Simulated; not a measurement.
**H_i (bond centre, by F) in MgF2 (P4_2/mnm), charge +1**

How does the lattice of MgF2 (P4_2/mnm) respond to H_i (bond centre, by F) at charge +1, and which states lie at the filling edge? The model is a cell of 72 host atoms with 1 H put in.

Method: plane-wave PAW DFT, PBEsol; relaxation and single points of a defect supercell at fixed charge in a uniform background.

## 1. The structure

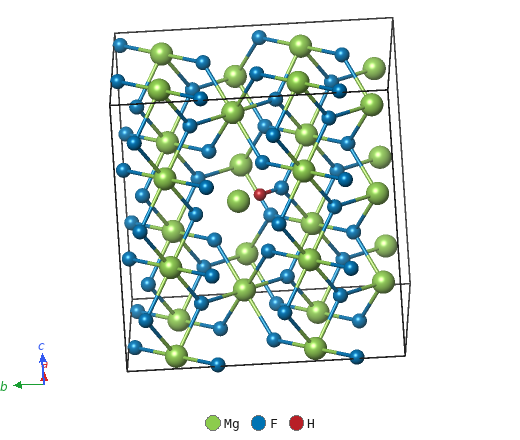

The starting structure, seen from a free direction (magnesium green, fluorine blue, hydrogen red). Some periodic images of atoms are drawn too.

The cell holds 73 atoms: 24 Mg, 48 F and 1 H. Its edges and angles: a = 9.279 Å, b = 9.279 Å, c = 9.191 Å, α = 90.0°, β = 90.0°, γ = 90.0°. It derives from MgF2 (space group P4_2/mnm). Nearest the centre at fractional (0.326, 0.674, 0.500): H73 at 0.00 Å, Mg25 at 0.99 Å, F28 at 1.00 Å, F27 at 2.24 Å, F35 at 2.24 Å, F33 at 2.24 Å, F29 at 2.24 Å, Mg62 at 2.75 Å. The cell carries charge +1.

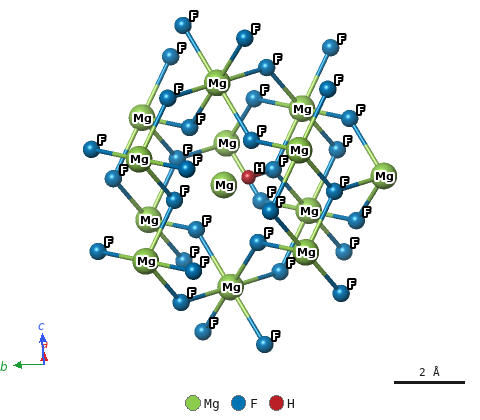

The atoms within 5 Å of the centre.

Known beforehand: the electronic dielectric constant, (2.03, 2.03, 2.06), and the static one, (5.73, 5.73, 4.84), from a response run on this crystal (DFPT, PBEsol) at that run's own cell.

The cell's shortest repeat is 9.2 Å.

## 2. Relaxing the atoms, PBEsol

Each atom starts 0.05 Å or so off its site in a random direction: a symmetric start keeps its symmetry, and would miss off-centre moves and Jahn–Teller distortions. Forces are taken at one point at (¼, ¼, ¼). The cell holds 1 electron fewer than the neutral one, with a uniform background that keeps it neutral on the whole.

Contents of qp1.relax/input.yaml:

```yaml
crystal:
  lattice:
    - [9.27873723, 0.0, 0.0]
    - [0.0, 9.27873723, 0.0]
    - [0.0, 0.0, 9.19092355]
  atoms:
    - { symbol: Mg, position: [0.25, 0.25, 0.16666667] }
    - { symbol: Mg, position: [0.0, 0.0, 0.0] }
    - { symbol: F, position: [0.34826869, 0.34826869, 0.0] }
    - { symbol: F, position: [0.40173131, 0.09826869, 0.16666667] }
    - { symbol: F, position: [0.15173131, 0.15173131, 0.0] }
    - { symbol: F, position: [0.09826869, 0.40173131, 0.16666667] }
    - { symbol: Mg, position: [0.25, 0.25, 0.5] }
    - { symbol: Mg, position: [0.0, 0.0, 0.33333333] }
    - { symbol: F, position: [0.34826869, 0.34826869, 0.33333333] }
    - { symbol: F, position: [0.40173131, 0.09826869, 0.5] }
    - { symbol: F, position: [0.15173131, 0.15173131, 0.33333333] }
    - { symbol: F, position: [0.09826869, 0.40173131, 0.5] }
    - { symbol: Mg, position: [0.25, 0.25, 0.83333333] }
    - { symbol: Mg, position: [0.0, 0.0, 0.66666667] }
    - { symbol: F, position: [0.34826869, 0.34826869, 0.66666667] }
    - { symbol: F, position: [0.40173131, 0.09826869, 0.83333333] }
    - { symbol: F, position: [0.15173131, 0.15173131, 0.66666667] }
    - { symbol: F, position: [0.09826869, 0.40173131, 0.83333333] }
    - { symbol: Mg, position: [0.25, 0.75, 0.16666667] }
    - { symbol: Mg, position: [0.0, 0.5, 0.0] }
    - { symbol: F, position: [0.34826869, 0.84826869, 0.0] }
    - { symbol: F, position: [0.40173131, 0.59826869, 0.16666667] }
    - { symbol: F, position: [0.15173131, 0.65173131, 0.0] }
    - { symbol: F, position: [0.09826869, 0.90173131, 0.16666667] }
    - { symbol: Mg, position: [0.25, 0.75, 0.5] }
    - { symbol: Mg, position: [0.0, 0.5, 0.33333333] }
    - { symbol: F, position: [0.34826869, 0.84826869, 0.33333333] }
    - { symbol: F, position: [0.40173131, 0.59826869, 0.5] }
    - { symbol: F, position: [0.15173131, 0.65173131, 0.33333333] }
    - { symbol: F, position: [0.09826869, 0.90173131, 0.5] }
    - { symbol: Mg, position: [0.25, 0.75, 0.83333333] }
    - { symbol: Mg, position: [0.0, 0.5, 0.66666667] }
    - { symbol: F, position: [0.34826869, 0.84826869, 0.66666667] }
    - { symbol: F, position: [0.40173131, 0.59826869, 0.83333333] }
    - { symbol: F, position: [0.15173131, 0.65173131, 0.66666667] }
    - { symbol: F, position: [0.09826869, 0.90173131, 0.83333333] }
    - { symbol: Mg, position: [0.75, 0.25, 0.16666667] }
    - { symbol: Mg, position: [0.5, 0.0, 0.0] }
    - { symbol: F, position: [0.84826869, 0.34826869, 0.0] }
    - { symbol: F, position: [0.90173131, 0.09826869, 0.16666667] }
    - { symbol: F, position: [0.65173131, 0.15173131, 0.0] }
    - { symbol: F, position: [0.59826869, 0.40173131, 0.16666667] }
    - { symbol: Mg, position: [0.75, 0.25, 0.5] }
    - { symbol: Mg, position: [0.5, 0.0, 0.33333333] }
    - { symbol: F, position: [0.84826869, 0.34826869, 0.33333333] }
    - { symbol: F, position: [0.90173131, 0.09826869, 0.5] }
    - { symbol: F, position: [0.65173131, 0.15173131, 0.33333333] }
    - { symbol: F, position: [0.59826869, 0.40173131, 0.5] }
    - { symbol: Mg, position: [0.75, 0.25, 0.83333333] }
    - { symbol: Mg, position: [0.5, 0.0, 0.66666667] }
    - { symbol: F, position: [0.84826869, 0.34826869, 0.66666667] }
    - { symbol: F, position: [0.90173131, 0.09826869, 0.83333333] }
    - { symbol: F, position: [0.65173131, 0.15173131, 0.66666667] }
    - { symbol: F, position: [0.59826869, 0.40173131, 0.83333333] }
    - { symbol: Mg, position: [0.75, 0.75, 0.16666667] }
    - { symbol: Mg, position: [0.5, 0.5, 0.0] }
    - { symbol: F, position: [0.84826869, 0.84826869, 0.0] }
    - { symbol: F, position: [0.90173131, 0.59826869, 0.16666667] }
    - { symbol: F, position: [0.65173131, 0.65173131, 0.0] }
    - { symbol: F, position: [0.59826869, 0.90173131, 0.16666667] }
    - { symbol: Mg, position: [0.75, 0.75, 0.5] }
    - { symbol: Mg, position: [0.5, 0.5, 0.33333333] }
    - { symbol: F, position: [0.84826869, 0.84826869, 0.33333333] }
    - { symbol: F, position: [0.90173131, 0.59826869, 0.5] }
    - { symbol: F, position: [0.65173131, 0.65173131, 0.33333333] }
    - { symbol: F, position: [0.59826869, 0.90173131, 0.5] }
    - { symbol: Mg, position: [0.75, 0.75, 0.83333333] }
    - { symbol: Mg, position: [0.5, 0.5, 0.66666667] }
    - { symbol: F, position: [0.84826869, 0.84826869, 0.66666667] }
    - { symbol: F, position: [0.90173131, 0.59826869, 0.83333333] }
    - { symbol: F, position: [0.65173131, 0.65173131, 0.66666667] }
    - { symbol: F, position: [0.59826869, 0.90173131, 0.83333333] }
    - { symbol: H, position: [0.32573, 0.67427, 0.5] }
  host:
    repeats: [2, 2, 3]
    atoms:
      - { symbol: Mg, position: [0.5, 0.5, 0.5] }
      - { symbol: Mg, position: [0.0, 0.0, 0.0] }
      - { symbol: F, position: [0.69653738, 0.69653738, 0.0] }
      - { symbol: F, position: [0.80346262, 0.19653738, 0.5] }
      - { symbol: F, position: [0.30346262, 0.30346262, 0.0] }
      - { symbol: F, position: [0.19653738, 0.80346262, 0.5] }
total_charge: 1
basis:
  ecutwfc: 420
  xc_grid: 2
hamiltonian:
  xc: pbesol
  pseudopotentials: { kind: paw, paw: { folder: soft_1 }, xc_functional: pbe }
kpoints:
  mp_grid: { grid: [1, 1, 1], shift: [0.25, 0.25, 0.25] }
scf:
  occupations: { method: fixed }
  max_iter: 80
output:
  forces: true
  charged_corrections:
    epsilon: [2.03, 2.03, 2.06]
    static_epsilon: [5.73, 5.73, 4.84]
    defect_position: [0.32573, 0.67427, 0.5]
relax:
  f_tol: 0.02
  max_steps: 80
  random_displacement: { amplitude: 0.05, seed: 8557 }
checkpoint:
  write: "../qp1.relax.run"
  compress: false
  write_wavefunctions: true
  write_every: 100000
```

On the command line:

```bash
> dft run input.yaml --threads 4 --pin off --max-ram 7536MiB --backend cpu --events-out ev --progress --plain --runs-dir out
```

Numbers of over 12 decimals in the logs are rounded to 6 here.

What it wrote:

```text
[... repeated set-up lines and file paths are left out, and long positions are rounded to six places ...]
Engine: dft, aarch64-unknown-linux-gnu
Pseudopotentials: kind: paw
Pseudopotential: Mg, paw, valence charge 10, recommended cutoff 420 eV (normal), soft_1/Mg.paw
Pseudopotential: F, paw, valence charge 7, recommended cutoff 420 eV (normal), soft_1/F.paw
Pseudopotential: H, paw, valence charge 1, recommended cutoff 420 eV (normal), soft_1/H.paw
Functional definition: PBEsol
  exchange = pbesol_x
  correlation = pbesol_c
Crystal: 73 atoms, lattice volume = 791.292 Å³
Basis set: ecut = 420 eV, 15483 PW (Γ), exchange–correlation on 128×128×128 points (8 copies of the dense FFT grid, shifted against one another)
Bands: 361, of which v1, the nominal top of the filled ones, is band 288 counted from 1 (287 counted from 0)
Symmetry: 1 space group operations
k-points: 1
Non-local potential: Mg, projectors of the file, l = 0: 3, l = 1: 2, l = 2: 1
Non-local potential: F, projectors of the file, l = 0: 2, l = 1: 2, l = 2: 1
Non-local potential: H, projectors of the file, l = 0: 2, l = 1: 1
PAW form: soft (Blöchl's): semilocal exchange-correlation on the pseudo side does not see the compensation charge
PAW frozen core: Mg, regenerated for the run's functional, and the local potential with it (the file was generated under x = pbe(κ = 0.804, μ = 0.219515), c = pbe(β = 0.066725))
PAW frozen core: F, regenerated for the run's functional, and the local potential with it (the file was generated under x = pbe(κ = 0.804, μ = 0.219515), c = pbe(β = 0.066725))
PAW one-centre angular grid: Mg, 110 points (default); XC on 64 Gauss nodes
PAW one-centre angular grid: F, 110 points (default); XC on 64 Gauss nodes
PAW one-centre angular grid: H, 110 points (default); XC on 64 Gauss nodes
Initial density: superposition of atomic densities (chi_scale 0.1, normalization cell, long waves kept (reshape's long-wave potential 0.11 eV rms))
Initial wavefunctions: pseudopotential atomic-orbital guess
Functional: x = pbesol(κ = 0.804, μ = 0.123457), c = pbesol(β = 0.046)
SCF iter   1: F=—  HF=-84467.521573 eV  |F-HF|=—  |Δ(HF+E_count)|=         —  Δρ=1.18e-1  dr2=7.55e1  ethr=3.10e-3  ⟨swp⟩=5.0  Hψ=1118  notcnv=0  defer=71
preconditioner: auto → Resta (q_TF=auto, 2.588 Å⁻¹)  ε∞=3.0  [insulator: Δε(μ)=5.142 eV  Ē_g=18.406 eV  n_scr=250 (ndim 8)  ℏωp=25.9 eV  f_vac=0.003  ε∞_Penn≈3.0]
SCF iter   2: F=—  HF=-84444.688346 eV  |F-HF|=—  |Δ(HF+E_count)|=    2.28e1  Δρ=4.99e-2  dr2=1.73e1  ethr=3.10e-3  ⟨swp⟩=4.0  Hψ=656  notcnv=0  defer=69
SCF iter   3: F=—  HF=-84441.105712 eV  |F-HF|=—  |Δ(HF+E_count)|=    3.58e0  Δρ=1.89e-2  dr2=3.04e0  ethr=3.00e-3  ⟨swp⟩=2.0  Hψ=649  notcnv=0  defer=68
SCF iter   4: F=—  HF=-84440.340373 eV  |F-HF|=—  |Δ(HF+E_count)|=   7.65e-1  Δρ=4.27e-3  dr2=1.73e-1  ethr=5.28e-4  ⟨swp⟩=3.0  Hψ=533  notcnv=0  defer=71
SCF iter   5: F=—  HF=-84440.344350 eV  |F-HF|=—  |Δ(HF+E_count)|=   3.98e-3  Δρ=1.45e-3  dr2=1.18e-2  ethr=3.01e-5  ⟨swp⟩=2.0  Hψ=578  notcnv=0  defer=71
SCF iter   6: F=—  HF=-84440.355414 eV  |F-HF|=—  |Δ(HF+E_count)|=   1.11e-2  Δρ=8.95e-4  dr2=3.42e-3  ethr=2.05e-6  ⟨swp⟩=3.0  Hψ=561  notcnv=0  defer=71
SCF iter   7: F=—  HF=-84440.356565 eV  |F-HF|=—  |Δ(HF+E_count)|=   1.15e-3  Δρ=1.59e-4  dr2=1.17e-4  ethr=5.94e-7  ⟨swp⟩=2.0  Hψ=560  notcnv=0  defer=71
SCF iter   8: F=—  HF=-84440.356758 eV  |F-HF|=—  |Δ(HF+E_count)|=   1.93e-4  Δρ=4.97e-5  dr2=1.05e-5  ethr=2.03e-8  ⟨swp⟩=2.0  Hψ=562  notcnv=0  defer=71
SCF iter   9: F=-84440.356762 eV  HF=-84440.356761 eV  |F-HF|=6.40e-7  |Δ(HF+E_count)|=   3.18e-6  Δρ=1.36e-5  dr2=9.84e-7  ethr=1.74e-9  ⟨swp⟩=4.0  Hψ=1007  notcnv=0
SCF 1 converged in 9 iterations: F = -84440.356762 eV  dr2 = 9.84e-7
  greatest PAW one-centre occupation: 1.003 electrons in one spin orbital (limit 2), on the Mg atom at site 24 (counted from 0), in its partial waves of l = 1
relax step   1: F+E_penalty+E_count = -84440.35676187 eV  Δ(F+E_penalty+E_count) = +0.000e0 eV  max|allowed force component| = 1.983e1 eV/Å  Δτ_max = 0.0000 Å  (9 SCF iters, dr2 threshold 1.00e-5 eV, accepted)
[... the SCF cycles and remarks between the steps are left out from here to the last step ...]
relax step   2: F+E_penalty+E_count = -84444.46832639 eV  Δ(F+E_penalty+E_count) = -4.112e0 eV  max|allowed force component| = 1.298e1 eV/Å  Δτ_max = 0.0812 Å  (5 SCF iters, dr2 threshold 1.00e-4 eV, accepted)
relax step   3: F+E_penalty+E_count = -84448.19290083 eV  Δ(F+E_penalty+E_count) = -3.725e0 eV  max|allowed force component| = 4.532e0 eV/Å  Δτ_max = 0.2000 Å  (6 SCF iters, dr2 threshold 1.00e-4 eV, accepted)
relax step   4: F+E_penalty+E_count = -84449.55311092 eV  Δ(F+E_penalty+E_count) = -1.360e0 eV  max|allowed force component| = 1.296e0 eV/Å  Δτ_max = 0.1978 Å  (6 SCF iters, dr2 threshold 1.00e-4 eV, accepted)
relax step   5: F+E_penalty+E_count = -84449.95274021 eV  Δ(F+E_penalty+E_count) = -3.996e-1 eV  max|allowed force component| = 1.003e0 eV/Å  Δτ_max = 0.1976 Å  (6 SCF iters, dr2 threshold 1.00e-4 eV, accepted)
relax step   6: F+E_penalty+E_count = -84450.20100559 eV  Δ(F+E_penalty+E_count) = -2.483e-1 eV  max|allowed force component| = 1.124e0 eV/Å  Δτ_max = 0.1982 Å  (5 SCF iters, dr2 threshold 8.22e-5 eV, accepted)
relax step   7: F+E_penalty+E_count = -84450.47947511 eV  Δ(F+E_penalty+E_count) = -2.785e-1 eV  max|allowed force component| = 1.885e0 eV/Å  Δτ_max = 0.1952 Å  (5 SCF iters, dr2 threshold 1.00e-4 eV, accepted)
relax step   8: F+E_penalty+E_count = -84450.74768796 eV  Δ(F+E_penalty+E_count) = -2.682e-1 eV  max|allowed force component| = 1.434e0 eV/Å  Δτ_max = 0.2000 Å  (5 SCF iters, dr2 threshold 1.00e-4 eV, accepted)
relax step   9: F+E_penalty+E_count = -84450.98213520 eV  Δ(F+E_penalty+E_count) = -2.344e-1 eV  max|allowed force component| = 1.012e0 eV/Å  Δτ_max = 0.1949 Å  (5 SCF iters, dr2 threshold 1.00e-4 eV, accepted)
relax step  10: F+E_penalty+E_count = -84451.18060094 eV  Δ(F+E_penalty+E_count) = -1.985e-1 eV  max|allowed force component| = 4.919e-1 eV/Å  Δτ_max = 0.2000 Å  (5 SCF iters, dr2 threshold 1.00e-4 eV, accepted)
relax step  11: F+E_penalty+E_count = -84451.34280628 eV  Δ(F+E_penalty+E_count) = -1.622e-1 eV  max|allowed force component| = 3.860e-1 eV/Å  Δτ_max = 0.2000 Å  (5 SCF iters, dr2 threshold 5.72e-5 eV, accepted)
relax step  12: F+E_penalty+E_count = -84451.44580726 eV  Δ(F+E_penalty+E_count) = -1.030e-1 eV  max|allowed force component| = 7.076e-2 eV/Å  Δτ_max = 0.1878 Å  (6 SCF iters, dr2 threshold 3.52e-5 eV, accepted)
relax step  13: F+E_penalty+E_count = -84451.44612280 eV  Δ(F+E_penalty+E_count) = -3.155e-4 eV  max|allowed force component| = 8.762e-2 eV/Å  Δτ_max = 0.0170 Å  (7 SCF iters, accepted)
relax step  14: F+E_penalty+E_count = -84451.44717098 eV  Δ(F+E_penalty+E_count) = -1.048e-3 eV  max|allowed force component| = 1.052e-2 eV/Å  Δτ_max = 0.0059 Å  (5 SCF iters, dr2 threshold 4.80e-7 eV, accepted)
iter 1 solved again at ethr=1.70e-11 eV; its pass at ethr=3.10e-3 eV (dr2=9.80e-8 eV) is discarded
SCF iter   1: F=—  HF=-84451.447027 eV  |F-HF|=—  |Δ(HF+E_count)|=         —  Δρ=4.71e-6  dr2=1.00e-7  ethr=1.70e-11  ⟨swp⟩=2.0  Hψ=1118  notcnv=0  defer=69
SCF iter   2: F=—  HF=-84451.447171 eV  |F-HF|=—  |Δ(HF+E_count)|=   1.44e-4  Δρ=1.88e-6  dr2=2.01e-8  ethr=1.70e-11  ⟨swp⟩=3.0  Hψ=1234  notcnv=0
SCF iter   3: F=-84451.447171 eV  HF=-84451.447171 eV  |F-HF|=4.37e-9  |Δ(HF+E_count)|=   6.75e-9  Δρ=9.75e-7  dr2=7.14e-9  ethr=3.50e-12  ⟨swp⟩=2.0  Hψ=847  notcnv=0
SCF 15 converged in 3 iterations: F = -84451.447171 eV  dr2 = 7.14e-9
relax step  15: F+E_penalty+E_count = -84451.44717102 eV  Δ(F+E_penalty+E_count) = -3.874e-8 eV  max|allowed force component| = 1.053e-2 eV/Å  Δτ_max = 0.0000 Å  (3 SCF iters, accepted)
NSCF: frozen V_eff on 1 k-points
the band table was solved once a step of the walk had ended and its energy, with any forces and stress, was formed, with the checks that follow a solve (1501 applications of the Hamiltonian). They found nothing against the state; [...]
SCF converged after 3 iterations
Free energy (F): -84451.447171 eV
Harris-Foulkes:  -84451.447171 eV  (|F-HF|=4.37e-9)
Internal energy: -84451.447171 eV  (E = F + TS)
E sigma→0 (E₀):  -84451.447171 eV
Fermi energy:    2.187293 eV
--- Per-component energies (eV) ---
  E_band       = -9887.376907
  E_kinetic    = 11251.416041
  E_local      = -66294.432076  (includes V_loc(G=0)·N_el)
  E_nonlocal   = 8886.534757
  E_hartree    = 23173.198874
  E_xc         = -4308.755570
  E_vxc        = -5565.394788  (∫ρ·V_xc dr)
  E_paw        = -16474.318127  (= ΣΔE_a)
  E_vpaw       = -4511.927570  (= ΣTr[D̂ρ^β])
  E_aug_tail   = 0.028816  (compensation charges beyond the density's cutoff)
  E_ewald      = -40688.569830
  E_core_change = 3.449944  (= ΣΔE_core)
  E_smearing   = -0.000000  (= −TS)
  E_closure    = 0.000000  (closes the sum)
  E_deformation_potential = 12.871356  (in the stress; not in F)
  Σ components = -84451.447171   (vs F -84451.447171, Δ=0.00e0)
--- Forces (eV/Å), atoms counted from 1 ---
  atom   1  Mg    -0.00267770     0.00278884     0.00039943
  atom   2  Mg    -0.00351544     0.00176059    -0.00013865
  [... 22 atoms left out ...]
  atom  25  Mg     0.00841413    -0.00449904     0.00077584
  [... 1 atom left out ...]
  atom  27  F      0.00419414     0.00035370     0.00211404
  atom  28  F     -0.00029603    -0.01052909     0.00042753
  atom  29  F     -0.00170436    -0.00077809    -0.00070048
  atom  30  F     -0.00778326     0.00751761     0.00018754
  [... 2 atoms left out ...]
  atom  33  F      0.00417103     0.00090529    -0.00182708
  [... 1 atom left out ...]
  atom  35  F     -0.00095692    -0.00016661     0.00048540
  [... 26 atoms left out ...]
  atom  62  Mg     0.00112032     0.00701271     0.00347175
  [... 5 atoms left out ...]
  atom  68  Mg     0.00115874     0.00715350    -0.00387133
  [... 4 atoms left out ...]
  atom  73  H     -0.00702589     0.00000896    -0.00170086
  max |Σ_I F_I| component: 1.32e-5 eV/Å
--- Charged-cell corrections in eV (Makov–Payne, q = +1.000 e, ε = [5.730, 5.730, 4.840]) ---
  F (periodic)     = -84451.447171  (uncorrected; the corrections below are reported, never added to it)
  E_corr1          = +0.406973  (monopole, q²α_M/2ε̄L, of the cell on which ε is isotropic)
  F Makov-Payne    = -84451.040198  (F + E_corr1; no measured alignment; for a localised charge, not one spread in a band: unchecked)
  no potential alignment in this run, which stands beside a crystal: run the host's input off dft write-host-input, and read the two finished runs by dft place-levels (neither reads a slab, a wire or a sheet, whose cell leaves a vacuum)
--- Band table (eV) ---
  k-point 0: bands = ["-68.4633", "-68.4626", "-68.4619", "-68.4612", [... 353 left out ...] "17.8233", "17.8635", "17.8982", "17.9209"]
--- Relaxed structure (15 steps of the walk, 15 accepted, 0 SCFs on fresh bases) ---
  F+E_penalty+E_count = -84451.44717102 eV   max|allowed force component| = 1.053e-2 eV/Å
  atoms:
    - { symbol: Mg, position: [0.246946, 0.251406, 0.165390] }
    - { symbol: Mg, position: [-0.001298, -0.001379, -8.022811862649177e-5] }
    [... 22 atoms left out ...]
    - { symbol: Mg, position: [0.229939, 0.757428, 0.499906] }
    [... 1 atom left out ...]
    - { symbol: F, position: [0.335481, 0.854115, 0.334393] }
    - { symbol: F, position: [0.428632, 0.642968, 0.499934] }
    - { symbol: F, position: [0.155301, 0.644364, 0.335796] }
    - { symbol: F, position: [0.083483, 0.901865, 0.499913] }
    [... 2 atoms left out ...]
    - { symbol: F, position: [0.335481, 0.854111, 0.665435] }
    [... 1 atom left out ...]
    - { symbol: F, position: [0.155286, 0.644365, 0.664027] }
    [... 26 atoms left out ...]
    - { symbol: Mg, position: [0.505174, 0.494637, 0.326086] }
    [... 5 atoms left out ...]
    - { symbol: Mg, position: [0.505168, 0.494635, 0.673747] }
    [... 4 atoms left out ...]
    - { symbol: H, position: [0.497156, 0.748744, 0.499980] }
```

Wall time 3.2 min (4 threads of Arm Neoverse V1, shared host); peak memory 1.8 GiB.

(Part 1 of 2 ends here.)

[Logs are printed without paths, hosts, clocks, repeated set-up lines and the standing remarks that a program may print on its own settings, such as how far it seeks lower states.]

[Hosts, paths, dates, database ids (printed as entryN), source tags and the programs' standing remarks are cut or masked in the printed files.]

[A defect's name tells the site on which it was built; relaxed atoms can leave that site.]

[For some hosts the program warned that the k-mesh of the response run may be too coarse for force constants and the static dielectric constant; such warnings are not shown here.]
